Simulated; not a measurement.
Input file:

```
crystal:
  lattice:
    - [-2.151483, 2.151483, 2.151483]
    - [2.151483, -2.151483, 2.151483]
    - [2.151483, 2.151483, -2.151483]
  atoms:
    - { symbol: Yb, position: [0.0, 0.0, 0.0], spin: 0.41 }
hamiltonian:
  xc: pbesol
  pseudopotentials: { kind: paw }
magnetization:
  spin_polarized: true
kpoints:
  mp_grid: { grid: [9, 9, 9] }
scf:
  occupations: { method: fermi_dirac, width: 0.05 }
output:
  forces: true
  stress: true
  eigenvalues: true
  write_density: true
  write_potential: true
  elf: true
  volumetric_format: npy
```

Command:

```sh
dft run input.yaml --threads 2 --pin off --max-ram 5632MiB --backend cpu --events-out ev --progress --plain --runs-dir out
```

Below, planes, directions and counts refer to the conventional cell (a = 4.30 Å, b = 4.30 Å, c = 4.30 Å, α = 90.00°, β = 90.00°, γ = 90.00°).

Space group Im-3m; a structure from a database of computed crystals, not necessarily the ambient phase; computed pressure about −3 GPa in this cell; no Hubbard U on the f states and no spin–orbit coupling; the program warned that a starting moment wasn't kept; spin-polarised, but the moments vanished.

The calculation used Kohn-Sham DFT of a periodic cell, PBEsol, built-in PAW.

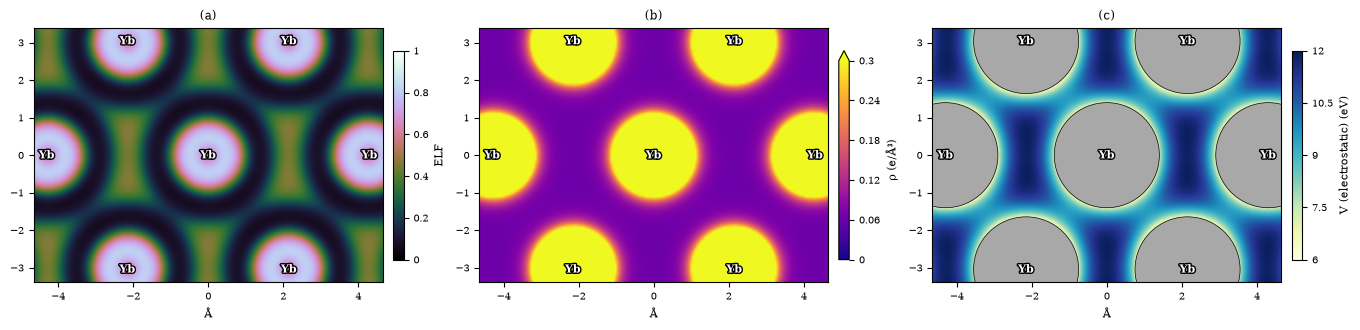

Yb. (a) ELF; (b) valence electron density; (c) electrostatic potential (local pseudopotential plus Hartree) felt by an electron on the (011) plane of the conventional cell. Grey discs cover the atomic cores in the potential map.

Core electrons are frozen (PAW), and the valence fields are smoothed inside the atomic spheres.

**What does the map show?**

- Atoms in the plane: Yb.
- Yb–Yb (3.73 Å): the density is about 0.07 e/Å³ at the midpoint; the ELF is about 0.15 at the midpoint: no localised pair shows between them.
- Between the atoms the lowest density in this plane is 0.06 e/Å³.
- The features right at Yb lie inside the PAW spheres, where the map follows smoothed inner orbitals and isn't to be read closely.
- Outside the cores the potential energy rises away from the atoms and is highest about 2.2 Å from the nearest atoms; its zero is arbitrary.

Time and hardware: the PBEsol single point behind this needed 6 s on 2 threads of Arm Neoverse N1, with a peak memory of 0.32 GiB. The host was shared with other jobs. The program was a development build.
